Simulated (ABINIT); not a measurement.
# A GW chain in ABINIT: P2Ru (Pnnm), part 2 of 3

How does a plane-wave GW calculation on P2Ru (Pnnm) run from the first input to the gap?

ABINIT 10.8.3; LDA and many-body steps on it, plane waves. Known limits of the many-body steps: not at the basis limit; no spin polarisation; d states lean on the start; no spin-orbit coupling; coarse k mesh.

So far. Step 2 (Ground state): The gap is indirect, with the least direct gap 0.49 eV higher.

## 3. Bands along the symmetry lines

Level of this step: DFT, LDA, plane waves, norm-conserving pseudopotentials (ABINIT).

The cheap functional maps the bands first; the places of the edges decide which points the dearer methods must see.

run.abi

```
acell 3*1.0 Angstrom
rprim 
  5.116900000000 0.000000000000 0.000000000000
  0.000000000000 5.891500000000 0.000000000000
  0.000000000000 0.000000000000 2.870900000000
ntypat 2
znucl 15 44
natom 6
typat 1 1 1 1 2 2
xred 
  0.161700000000 0.372700000000 0.000000000000
  0.838300000000 0.627300000000 0.000000000000
  0.661700000000 0.127300000000 0.500000000000
  0.338300000000 0.872700000000 0.500000000000
  0.000000000000 -0.000000000000 0.000000000000
  0.500000000000 0.500000000000 0.500000000000
pp_dirpath "pseudos"
pseudos "P.upf, Ru.upf"
ecut 40
iscf -2
irdden 1
kptopt 0
nkpt 100
kpt 
  0.00000000 0.00000000 0.00000000
  0.06250000 0.00000000 0.00000000
  0.12500000 0.00000000 0.00000000
  0.18750000 0.00000000 0.00000000
  0.25000000 0.00000000 0.00000000
  0.31250000 0.00000000 0.00000000
  0.37500000 0.00000000 0.00000000
  0.43750000 0.00000000 0.00000000
  0.50000000 0.00000000 0.00000000
  0.50000000 0.06250000 0.00000000
  0.50000000 0.12500000 0.00000000
  0.50000000 0.18750000 0.00000000
  0.50000000 0.25000000 0.00000000
  0.50000000 0.31250000 0.00000000
  0.50000000 0.37500000 0.00000000
  0.50000000 0.43750000 0.00000000
  0.50000000 0.50000000 0.00000000
  0.43750000 0.50000000 0.00000000
  0.37500000 0.50000000 0.00000000
  0.31250000 0.50000000 0.00000000
  0.25000000 0.50000000 0.00000000
  0.18750000 0.50000000 0.00000000
  0.12500000 0.50000000 0.00000000
  0.06250000 0.50000000 0.00000000
  0.00000000 0.50000000 0.00000000
  0.00000000 0.43750000 0.00000000
  0.00000000 0.37500000 0.00000000
  0.00000000 0.31250000 0.00000000
  0.00000000 0.25000000 0.00000000
  0.00000000 0.18750000 0.00000000
  0.00000000 0.12500000 0.00000000
  0.00000000 0.06250000 0.00000000
  0.00000000 0.00000000 0.00000000
  0.00000000 0.00000000 0.06250000
  0.00000000 0.00000000 0.12500000
  0.00000000 0.00000000 0.18750000
  0.00000000 0.00000000 0.25000000
  0.00000000 0.00000000 0.31250000
  0.00000000 0.00000000 0.37500000
  0.00000000 0.00000000 0.43750000
  0.00000000 0.00000000 0.50000000
  0.06250000 0.00000000 0.50000000
  0.12500000 0.00000000 0.50000000
  0.18750000 0.00000000 0.50000000
  0.25000000 0.00000000 0.50000000
  0.31250000 0.00000000 0.50000000
  0.37500000 0.00000000 0.50000000
  0.43750000 0.00000000 0.50000000
  0.50000000 0.00000000 0.50000000
  0.50000000 0.06250000 0.50000000
  0.50000000 0.12500000 0.50000000
  0.50000000 0.18750000 0.50000000
  0.50000000 0.25000000 0.50000000
  0.50000000 0.31250000 0.50000000
  0.50000000 0.37500000 0.50000000
  0.50000000 0.43750000 0.50000000
  0.50000000 0.50000000 0.50000000
  0.43750000 0.50000000 0.50000000
  0.37500000 0.50000000 0.50000000
  0.31250000 0.50000000 0.50000000
  0.25000000 0.50000000 0.50000000
  0.18750000 0.50000000 0.50000000
  0.12500000 0.50000000 0.50000000
  0.06250000 0.50000000 0.50000000
  0.00000000 0.50000000 0.50000000
  0.00000000 0.43750000 0.50000000
  0.00000000 0.37500000 0.50000000
  0.00000000 0.31250000 0.50000000
  0.00000000 0.25000000 0.50000000
  0.00000000 0.18750000 0.50000000
  0.00000000 0.12500000 0.50000000
  0.00000000 0.06250000 0.50000000
  0.00000000 0.00000000 0.50000000
  0.50000000 0.00000000 0.00000000
  0.50000000 0.00000000 0.06250000
  0.50000000 0.00000000 0.12500000
  0.50000000 0.00000000 0.18750000
  0.50000000 0.00000000 0.25000000
  0.50000000 0.00000000 0.31250000
  0.50000000 0.00000000 0.37500000
  0.50000000 0.00000000 0.43750000
  0.50000000 0.00000000 0.50000000
  0.00000000 0.50000000 0.00000000
  0.00000000 0.50000000 0.06250000
  0.00000000 0.50000000 0.12500000
  0.00000000 0.50000000 0.18750000
  0.00000000 0.50000000 0.25000000
  0.00000000 0.50000000 0.31250000
  0.00000000 0.50000000 0.37500000
  0.00000000 0.50000000 0.43750000
  0.00000000 0.50000000 0.50000000
  0.50000000 0.50000000 0.00000000
  0.50000000 0.50000000 0.06250000
  0.50000000 0.50000000 0.12500000
  0.50000000 0.50000000 0.18750000
  0.50000000 0.50000000 0.25000000
  0.50000000 0.50000000 0.31250000
  0.50000000 0.50000000 0.37500000
  0.50000000 0.50000000 0.43750000
  0.50000000 0.50000000 0.50000000
istwfk *1
nband 33
nbdbuf 2
tolwfr 1e-08
nstep 40
prtwf 0
prtvol 0
indata_prefix "in"
outdata_prefix "out"
tmpdata_prefix "tmp"
```

Command:

```bash
$ OMP_NUM_THREADS=1 mpirun -n 4 abinit run.abi > log
```

Numbers of over 12 decimals in the logs are rounded to 6 here.

What it wrote:

```text
.Version 10.8.3 of ABINIT. v10.8.2 released Aug 2026.

 Symmetries : space group Pn n m (# 58); Bravais oP (primitive ortho.)
[... echo of the input left out ...]
== DATASET  1 ==================================================================
-   mpi_nproc: 4, omp_nthreads: 1 (-1 if OMP is not activated)

--- !DatasetInfo
iteration_state: {dtset: 1, }
dimensions: {natom: 6, nkpt: 100, mband: 33, nsppol: 1, nspinor: 1, nspden: 1, mpw: 7104, }
cutoff_energies: {ecut:  40.0, pawecutdg:  -1.0, }
electrons: {nelect:   5.20000000E+01, charge:   0.00000000E+00, occopt:   1.00000000E+00, tsmear:   1.00000000E-02, }

 Real(R)+Recip(G) space primitive vectors, cartesian coordinates (Bohr,Bohr^-1):
 R(1)=  9.6695396  0.0000000  0.0000000  G(1)=  0.1034175  0.0000000  0.0000000
 R(2)=  0.0000000 11.1333215  0.0000000  G(2)=  0.0000000  0.0898205  0.0000000
 R(3)=  0.0000000  0.0000000  5.4252147  G(3)=  0.0000000  0.0000000  0.1843245
 Unit cell volume ucvol=  5.8404657E+02 bohr^3
 Angles (23,13,12)=  9.00000000E+01  9.00000000E+01  9.00000000E+01 degrees

 getcut: wavevector=  0.0000  0.0000  0.0000  ngfft=  60  64  32
         ecut(hartree)=     40.000   => boxcut(ratio)=   2.01911

--- Pseudopotential description ------------------------------------------------
- P Generated using ONCVPSP code by D. R. Hamann
- 15.00000   5.00000  180309                  znucl, zion, pspdat
12 -1012 2 -1 1298                            pspcod,pspxc,lmax,lloc,mmax
     nproj     2     2     2
  pspatm : epsatm=    7.03163270
         --- l  ekb(1:nproj) -->
             0    6.795192    1.078292
             1    3.452929    0.907117
             2   -3.024864   -0.802189
 pspatm: atomic psp has been read  and splines computed

- Ru Generated using ONCVPSP code by D. R. Hamann
- 44.00000  16.00000  180309                  znucl, zion, pspdat
12 -1012 2 -1 1548                            pspcod,pspxc,lmax,lloc,mmax
     nproj     2     2     2
  pspatm : epsatm=   20.30498890
         --- l  ekb(1:nproj) -->
[...]
pspatm: atomic psp has been read  and splines computed

--------------------------------------------------------------------------------

================================================================================
 prteigrs : about to open file out_EIG
 Non-SCF case, kpt    1 (  0.00000  0.00000  0.00000), residuals and eigenvalues=
  6.60E-09  4.13E-09  2.48E-09  3.40E-09  2.85E-09  5.12E-09  7.50E-09  3.22E-09
  2.61E-09  2.43E-09  2.78E-09  6.89E-09  8.22E-09  4.23E-09  5.06E-09  3.76E-09
  4.66E-09  4.73E-09  5.26E-09  8.21E-09  7.79E-09  6.46E-09  7.73E-09  7.27E-09
[...]
1.32E-04
 -2.2666E+00 -2.2666E+00 -1.1726E+00 -1.1724E+00 -1.1667E+00 -1.1667E+00
 -1.1609E+00 -1.1607E+00 -1.2940E-01 -5.9826E-02  2.9189E-02  5.0547E-02
  1.4242E-01  1.8296E-01  2.0205E-01  2.3405E-01  2.4857E-01  2.7797E-01
[...]
Non-SCF case, kpt  100 (  0.50000  0.50000  0.50000), residuals and eigenvalues=
[...]
2.5479E-01  2.5479E-01  3.1196E-01  3.1196E-01  3.2962E-01  3.2962E-01
  3.7525E-01  3.7525E-01  4.4271E-01  4.4271E-01  4.8544E-01  4.8544E-01
[...]
--- !ResultsGS
iteration_state: {dtset: 1, }
comment   : Summary of ground state results
lattice_vectors:
- [  9.6695396,   0.0000000,   0.0000000, ]
- [  0.0000000,  11.1333215,   0.0000000, ]
- [  0.0000000,   0.0000000,   5.4252147, ]
lattice_lengths: [   9.66954,   11.13332,    5.42521, ]
lattice_angles: [ 90.000,  90.000,  90.000, ] # degrees, (23, 13, 12)
lattice_volume:   5.8404657E+02
convergence: {deltae:  0.000E+00, res2:  0.000E+00, residm:  9.994E-09, diffor:  0.000E+00, }
etotal    :  -2.30240531E+02
entropy   :   0.00000000E+00
fermie    :   3.85960023E-01
cartesian_stress_tensor: null
pressure_GPa: null
xred      :
- [  1.6170E-01,   3.7270E-01,   0.0000E+00,  P]
- [  8.3830E-01,   6.2730E-01,   0.0000E+00,  P]
- [  6.6170E-01,   1.2730E-01,   5.0000E-01,  P]
- [  3.3830E-01,   8.7270E-01,   5.0000E-01,  P]
- [  0.0000E+00,   0.0000E+00,   0.0000E+00, Ru]
- [  5.0000E-01,   5.0000E-01,   5.0000E-01, Ru]
cartesian_forces: null
force_length_stats: {min: null, max: null, mean: null, }

 Integrated electronic density in atomic spheres:
 ------------------------------------------------
 Atom  Sphere_radius  Integrated_density
[...]
================================================================================

 ----iterations are completed or convergence reached----

 Mean square residual over all n,k,spin=   53.743E-10; max=  99.937E-10
 reduced coordinates (array xred) for    6 atoms
[...]
0.000000000000      0.000000000000      0.000000000000
       0.500000000000      0.500000000000      0.500000000000

 cartesian coordinates (angstrom) at end:
    1      0.827403     2.195762     0.000000
    2      4.289497     3.695738     0.000000
    3      3.385853     0.749988     1.435450
    4      1.731047     5.141512     1.435450
    5      0.000000     0.000000     0.000000
    6      2.558450     2.945750     1.435450
 length scales=  1.889726125908  1.889726125908  1.889726125908 bohr
              =  1.000000000000  1.000000000000  1.000000000000 angstroms
 prteigrs : about to open file out_EIG
 Eigenvalues (hartree) for nkpt= 100  k points:
 kpt#   1, nband= 33, wtk=  1.00000, kpt=  0.0000  0.0000  0.0000 (reduced coord)
[...]
kpt#   2, nband= 33, wtk=  1.00000, kpt=  0.0625  0.0000  0.0000 (reduced coord)
[...]
kpt#   3, nband= 33, wtk=  1.00000, kpt=  0.1250  0.0000  0.0000 (reduced coord)
[...]
kpt#  99, nband= 33, wtk=  1.00000, kpt=  0.5000  0.5000  0.4375 (reduced coord)
[...]
0.57530
 kpt# 100, nband= 33, wtk=  1.00000, kpt=  0.5000  0.5000  0.5000 (reduced coord)
[...]
0.23497    0.23497    0.25479    0.25479    0.31196    0.31196    0.32962    0.32962
   0.37525    0.37525    0.44271    0.44271    0.48544    0.48544    0.56193    0.56262
   0.58082

== END DATASET(S) ==============================================================
================================================================================

 -outvars: echo values of variables after computation  --------
            nband          33
             nkpt         100
          spgroup          58
 [... the other variables as echoed above ...]

 Calculation completed.
```

Wall time 2.2 min (4 MPI ranks of Arm Neoverse V1, shared host); peak memory 0.63 GiB; 8.7 min of CPU time.

Numbers from this step:

```
gap                        : 0.4607 eV
k of the valence top       : 0, 0.5, 0.5
k of the conduction bottom : 0, 0, 0.25
least direct gap           : 1.239 eV
```

The gap is 0.461 eV, as in the run before at this level.

The electronic bands at the labelled points (eV, zero at the top of the highest filled band):

| point | band 23 | band 24 | band 25 | band 26 | band 27 | band 28 | band 29 | band 30 |
| --- | --- | --- | --- | --- | --- | --- | --- | --- |
| Γ | -1.21 | -0.83 | -0.53 | -0.27 | 1.57 | 3.08 | 3.45 | 3.96 |
| X | -1.05 | -1.05 | -0.51 | -0.51 | 3.81 | 3.81 | 3.86 | 3.86 |
| S | -0.50 | -0.50 | -0.40 | -0.40 | 2.62 | 2.62 | 4.11 | 4.11 |
| Y | -0.62 | -0.62 | -0.62 | -0.62 | 2.77 | 2.77 | 3.07 | 3.07 |
| Γ | -1.21 | -0.83 | -0.53 | -0.27 | 1.57 | 3.08 | 3.45 | 3.96 |
| Z | -1.08 | -1.08 | -0.90 | -0.90 | 1.16 | 1.16 | 3.03 | 3.03 |
| U | -2.07 | -2.07 | -1.24 | -1.24 | 2.04 | 2.04 | 3.32 | 3.32 |
| R | -1.53 | -1.53 | -0.29 | -0.29 | 1.54 | 1.54 | 2.71 | 2.71 |
| T | -1.95 | -1.95 | 0.00 | 0.00 | 1.34 | 1.34 | 1.92 | 1.92 |
| Z | -1.08 | -1.08 | -0.90 | -0.90 | 1.16 | 1.16 | 3.03 | 3.03 |
| jump to X | -1.05 | -1.05 | -0.51 | -0.51 | 3.81 | 3.81 | 3.86 | 3.86 |
| U | -2.07 | -2.07 | -1.24 | -1.24 | 2.04 | 2.04 | 3.32 | 3.32 |
| jump to Y | -0.62 | -0.62 | -0.62 | -0.62 | 2.77 | 2.77 | 3.07 | 3.07 |
| T | -1.95 | -1.95 | 0.00 | 0.00 | 1.34 | 1.34 | 1.92 | 1.92 |
| jump to S | -0.50 | -0.50 | -0.40 | -0.40 | 2.62 | 2.62 | 4.11 | 4.11 |
| R | -1.53 | -1.53 | -0.29 | -0.29 | 1.54 | 1.54 | 2.71 | 2.71 |

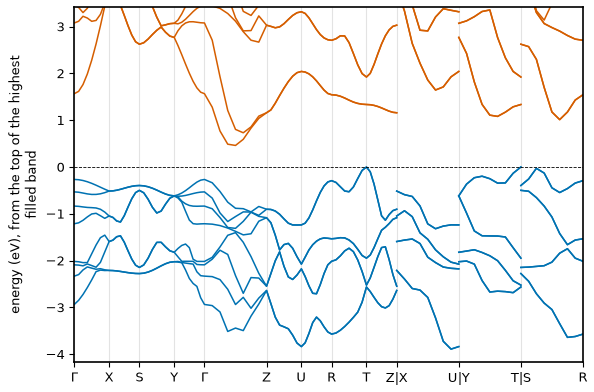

Electronic bands along the path; lines of filled and empty bands in two colours.

## 4. Empty states on the mesh, 2×2×4 mesh, 143 bands

The sums over transitions need many empty states on a uniform mesh; this step solves for them.

run.abi

```
acell 3*1.0 Angstrom
rprim 
  5.116900000000 0.000000000000 0.000000000000
  0.000000000000 5.891500000000 0.000000000000
  0.000000000000 0.000000000000 2.870900000000
ntypat 2
znucl 15 44
natom 6
typat 1 1 1 1 2 2
xred 
  0.161700000000 0.372700000000 0.000000000000
  0.838300000000 0.627300000000 0.000000000000
  0.661700000000 0.127300000000 0.500000000000
  0.338300000000 0.872700000000 0.500000000000
  0.000000000000 -0.000000000000 0.000000000000
  0.500000000000 0.500000000000 0.500000000000
pp_dirpath "pseudos"
pseudos "P.upf, Ru.upf"
ecut 40
ngkpt 2 2 4
nshiftk 1
shiftk 0 0 0
kptopt 1
chksymbreak 0
iscf -2
irdden 1
istwfk *1
nband 143
nbdbuf 12
tolwfr 1e-09
nstep 60
prtvol 0
indata_prefix "in"
outdata_prefix "out"
tmpdata_prefix "tmp"
```

What it wrote:

```text
.Version 10.8.3 of ABINIT. v10.8.2 released Aug 2026.

 Symmetries : space group Pn n m (# 58); Bravais oP (primitive ortho.)
[... echo of the input left out ...]
== DATASET  1 ==================================================================
-   mpi_nproc: 4, omp_nthreads: 1 (-1 if OMP is not activated)

--- !DatasetInfo
iteration_state: {dtset: 1, }
dimensions: {natom: 6, nkpt: 12, mband: 143, nsppol: 1, nspinor: 1, nspden: 1, mpw: 7104, }
cutoff_energies: {ecut:  40.0, pawecutdg:  -1.0, }
electrons: {nelect:   5.20000000E+01, charge:   0.00000000E+00, occopt:   1.00000000E+00, tsmear:   1.00000000E-02, }

 Real(R)+Recip(G) space primitive vectors, cartesian coordinates (Bohr,Bohr^-1):
 R(1)=  9.6695396  0.0000000  0.0000000  G(1)=  0.1034175  0.0000000  0.0000000
 R(2)=  0.0000000 11.1333215  0.0000000  G(2)=  0.0000000  0.0898205  0.0000000
 R(3)=  0.0000000  0.0000000  5.4252147  G(3)=  0.0000000  0.0000000  0.1843245
 Unit cell volume ucvol=  5.8404657E+02 bohr^3
 Angles (23,13,12)=  9.00000000E+01  9.00000000E+01  9.00000000E+01 degrees

 getcut: wavevector=  0.0000  0.0000  0.0000  ngfft=  60  64  32
         ecut(hartree)=     40.000   => boxcut(ratio)=   2.01911

--- Pseudopotential description ------------------------------------------------
- P Generated using ONCVPSP code by D. R. Hamann
- 15.00000   5.00000  180309                  znucl, zion, pspdat
12 -1012 2 -1 1298                            pspcod,pspxc,lmax,lloc,mmax
     nproj     2     2     2
  pspatm : epsatm=    7.03163270
         --- l  ekb(1:nproj) -->
             0    6.795192    1.078292
             1    3.452929    0.907117
             2   -3.024864   -0.802189
 pspatm: atomic psp has been read  and splines computed

- Ru Generated using ONCVPSP code by D. R. Hamann
- 44.00000  16.00000  180309                  znucl, zion, pspdat
12 -1012 2 -1 1548                            pspcod,pspxc,lmax,lloc,mmax
     nproj     2     2     2
  pspatm : epsatm=   20.30498890
         --- l  ekb(1:nproj) -->
[...]
pspatm: atomic psp has been read  and splines computed

--------------------------------------------------------------------------------

================================================================================
 prteigrs : about to open file out_EIG
 Non-SCF case, kpt    1 (  0.00000  0.00000  0.00000), residuals and eigenvalues=
  7.38E-10  6.03E-10  7.36E-10  9.93E-10  5.29E-10  3.93E-10  6.15E-10  8.97E-10
  3.54E-10  3.12E-10  1.85E-10  2.67E-10  5.36E-10  7.49E-10  4.62E-10  4.29E-10
  5.67E-10  2.53E-10  4.30E-10  6.73E-10  2.58E-10  3.04E-10  4.21E-10  3.49E-10
[...]
5.52E-09  2.28E-07  2.01E-05  4.29E-05  3.27E-05  3.19E-05  1.63E-03
 -2.2666E+00 -2.2666E+00 -1.1726E+00 -1.1724E+00 -1.1667E+00 -1.1667E+00
 -1.1609E+00 -1.1607E+00 -1.2940E-01 -5.9826E-02  2.9189E-02  5.0547E-02
  1.4242E-01  1.8296E-01  2.0205E-01  2.3405E-01  2.4857E-01  2.7797E-01
[...]
2.3098E+00  2.3119E+00  2.3420E+00  2.3516E+00  2.3623E+00  2.3818E+00
  2.3924E+00  2.4226E+00  2.4266E+00  2.4309E+00  2.4355E+00  2.4488E+00
  2.4865E+00  2.4904E+00  2.5191E+00  2.5382E+00  2.5461E+00
 prteigrs : prtvol=0 or 1, do not print more k-points.

--- !ResultsGS
iteration_state: {dtset: 1, }
comment   : Summary of ground state results
lattice_vectors:
- [  9.6695396,   0.0000000,   0.0000000, ]
- [  0.0000000,  11.1333215,   0.0000000, ]
- [  0.0000000,   0.0000000,   5.4252147, ]
lattice_lengths: [   9.66954,   11.13332,    5.42521, ]
lattice_angles: [ 90.000,  90.000,  90.000, ] # degrees, (23, 13, 12)
lattice_volume:   5.8404657E+02
convergence: {deltae:  0.000E+00, res2:  0.000E+00, residm:  9.979E-10, diffor:  0.000E+00, }
etotal    :  -2.30240531E+02
entropy   :   0.00000000E+00
fermie    :   3.85960023E-01
cartesian_stress_tensor: null
pressure_GPa: null
xred      :
- [  1.6170E-01,   3.7270E-01,   0.0000E+00,  P]
- [  8.3830E-01,   6.2730E-01,   0.0000E+00,  P]
- [  6.6170E-01,   1.2730E-01,   5.0000E-01,  P]
- [  3.3830E-01,   8.7270E-01,   5.0000E-01,  P]
- [  0.0000E+00,   0.0000E+00,   0.0000E+00, Ru]
- [  5.0000E-01,   5.0000E-01,   5.0000E-01, Ru]
cartesian_forces: null
force_length_stats: {min: null, max: null, mean: null, }

 Integrated electronic density in atomic spheres:
 ------------------------------------------------
 Atom  Sphere_radius  Integrated_density
[...]
================================================================================

 ----iterations are completed or convergence reached----

 Mean square residual over all n,k,spin=   50.385E-11; max=  99.789E-11
 reduced coordinates (array xred) for    6 atoms
[...]
0.000000000000      0.000000000000      0.000000000000
       0.500000000000      0.500000000000      0.500000000000

 cartesian coordinates (angstrom) at end:
    1      0.827403     2.195762     0.000000
    2      4.289497     3.695738     0.000000
    3      3.385853     0.749988     1.435450
    4      1.731047     5.141512     1.435450
    5      0.000000     0.000000     0.000000
    6      2.558450     2.945750     1.435450
 length scales=  1.889726125908  1.889726125908  1.889726125908 bohr
              =  1.000000000000  1.000000000000  1.000000000000 angstroms
 prteigrs : about to open file out_EIG
 Eigenvalues (hartree) for nkpt=  12  k points:
 kpt#   1, nband=143, wtk=  0.06250, kpt=  0.0000  0.0000  0.0000 (reduced coord)
[...]
2.18327    2.19923    2.23700    2.25696    2.28830    2.28839    2.30975    2.31190
   2.34199    2.35157    2.36227    2.38180    2.39241    2.42258    2.42657    2.43087
   2.43553    2.44881    2.48646    2.49036    2.51915    2.53824    2.54613
 prteigrs : prtvol=0 or 1, do not print more k-points.

== END DATASET(S) ==============================================================
================================================================================

 -outvars: echo values of variables after computation  --------
            nband         143
             nkpt          12
          spgroup          58
 [... the other variables as echoed above ...]

 Calculation completed.
```

It took 2 min on 4 MPI ranks; peak memory 0.51 GiB.

This step gave:

| Item | Value |
| --- | --- |
| gap | 0.4607 eV |
| k of the valence top | 0, 0.5, 0.5 |
| k of the conduction bottom | 0, 0, 0.25 |
| least direct gap | 1.336 eV |
| k points computed | 12 |
| lowest point of the top converged band, above the valence top | 51.8910 eV |

On this mesh the gap is 0.461 eV.

(Part 2 of 3 ends here.)

[Paths, hosts, dates, memory and timing lines, banners, echoed tables and standing remarks are left out of the program output.]

[Logs are printed without paths, hosts, clocks, repeated set-up lines and the standing remarks that a program may print on its own settings, such as how far it seeks lower states.]

[Runs of the session that timed out or met a known fault of the program may be left out.]

[Hosts, paths, dates, database ids (printed as entryN), source tags and the programs' standing remarks are cut or masked in the printed files.]

[G0W0 gaps are taken among the corrected bands and points alone; a level outside them can change the order at an edge.]

[Where the unnamed code stands beside ABINIT at settings called matched, ABINIT's density can come from a denser mesh and the files from another edition; pairs whose starting gaps differed by over 0.03 eV were left out, so agreement reads better than it is.]
